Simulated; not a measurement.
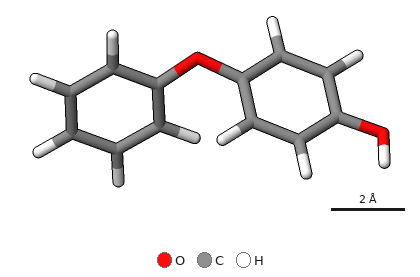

The input geometry (stick view, seen on its broad side). Bond lengths as drawn: C–C 1.40 to 1.41 Å, C–H 1.10 Å, C–O 1.36 to 1.38 Å and H–O 0.98 Å.

C₁₂H₁₀O₂ (charge +1): single-point calculation

System: C₁₂H₁₀O₂, charge +1, multiplicity 2.
Method: UKS BHLYP-D4/def2-SVP.

The geometry comes from this level: PBE-D4/def2-SVP.

Input:
```yaml
crystal:
  periodic: [false, false, false]
  atoms:
    - {symbol: O, position_ang: [-4.464727, -1.540564, -1.149560]}
    - {symbol: C, position_ang: [-3.335150, -1.027406, -0.584892]}
    - {symbol: C, position_ang: [-2.943286, -1.525218, 0.673928]}
    - {symbol: C, position_ang: [-1.787765, -1.037802, 1.294416]}
    - {symbol: C, position_ang: [-1.016951, -0.042233, 0.671378]}
    - {symbol: O, position_ang: [0.069545, 0.466590, 1.359670]}
    - {symbol: C, position_ang: [1.297780, 0.550011, 0.746082]}
    - {symbol: C, position_ang: [2.194545, 1.501876, 1.265874]}
    - {symbol: C, position_ang: [3.482439, 1.609310, 0.725347]}
    - {symbol: C, position_ang: [3.883376, 0.778047, -0.334258]}
    - {symbol: C, position_ang: [2.982474, -0.171061, -0.842988]}
    - {symbol: C, position_ang: [1.690606, -0.294284, -0.310145]}
    - {symbol: C, position_ang: [-1.404810, 0.465967, -0.579928]}
    - {symbol: C, position_ang: [-2.556108, -0.029738, -1.205744]}
    - {symbol: H, position_ang: [-4.610395, -1.095686, -2.005213]}
    - {symbol: H, position_ang: [-3.559473, -2.301690, 1.150337]}
    - {symbol: H, position_ang: [-1.467425, -1.418540, 2.275049]}
    - {symbol: H, position_ang: [1.857825, 2.144185, 2.092534]}
    - {symbol: H, position_ang: [4.179230, 2.357174, 1.134501]}
    - {symbol: H, position_ang: [4.893917, 0.868512, -0.759999]}
    - {symbol: H, position_ang: [3.288926, -0.835922, -1.665543]}
    - {symbol: H, position_ang: [0.989616, -1.044723, -0.702547]}
    - {symbol: H, position_ang: [-0.804426, 1.252178, -1.060890]}
    - {symbol: H, position_ang: [-2.859742, 0.371026, -2.187440]}
basis:
  gaussian: {orbitals: def2-SVP, initial_orbitals: start.molden}
total_charge: 1
magnetization: {spin_polarized: true, initial_magnetization: 1}
hamiltonian: {xc: {name: BHLYP}, dispersion: d4}
scf: {omitted_lower_state_checks: [starts]}
output: {orbitals: {seedname: orbitals}}
```

Run on 4 threads of Arm Neoverse V1, 23 GiB of memory available, shared host.

Run as:
```bash
dft run in.yaml --threads 4 --pin off --events-out ev --progress --plain --max-ram 6963MiB
```

What the program printed:
```
Functional definition: BHLYP
  name "BHLYP"
  cite "Becke, J. Chem. Phys. 98, 1372 (1993) doi:10.1063/1.464304"
  cite "Becke, Phys. Rev. A 38, 3098 (1988) doi:10.1103/PhysRevA.38.3098"
  cite "Lee, Yang & Parr, Phys. Rev. B 37, 785 (1988) doi:10.1103/PhysRevB.37.785"
  parameter a = 0.5
  exchange = (1 - a)*b88_x + a*exact_x
  correlation = lyp_c
these checks for a lower state are left out or cut short: starts
2535 factors; integrals over basis functions are off by at most 1.1e-3 eV
mean field evaluation 1: about -16670.4937 eV, gradient 6.8e0 eV
mean field evaluation 2: about -16670.7054 eV, gradient 2.3e-1 eV
mean field evaluation 4: about -16670.6992 eV, gradient 6.7e-3 eV
mean field -16670.69915207 eV, -612.6368940328 hartree, gradient 2.4e-5 eV, S^2 0.779658; 0 other end points of the search recorded, 0 dependent functions left out
reference -16670.69940960 eV, -612.6369034969 hartree; 49, 48 occupied and 197, 198 virtual orbitals, 2535 factors
Total energy: -16671.54501470 eV, -612.6679789113 hartree
Checks for a lower state left out: starts
```

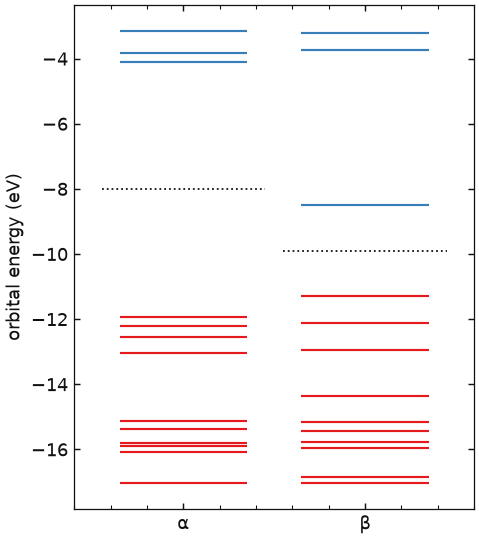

Orbital energies near the frontier for α and β spins; the dotted line parts filled from empty levels, and levels within 0.02 eV of each other stand side by side. α: highest filled −11.94 eV, lowest empty −4.09 eV, 7.85 eV apart; β: highest filled −11.30 eV, lowest empty −8.50 eV, 2.80 eV apart.

Results in brief:

- outcome: converged
- total energy: −16671.5450 eV
- mean-field energy: −16670.6994 eV
- dispersion energy: −0.8456 eV
- ⟨S²⟩: 0.780
- SCF solution under orbital rotations: stable
- HOMO (either spin): −11.30 eV
- LUMO (either spin): −8.50 eV
- wall time: 22 s (CPU time 83 s)
- peak memory: 1.2 GiB
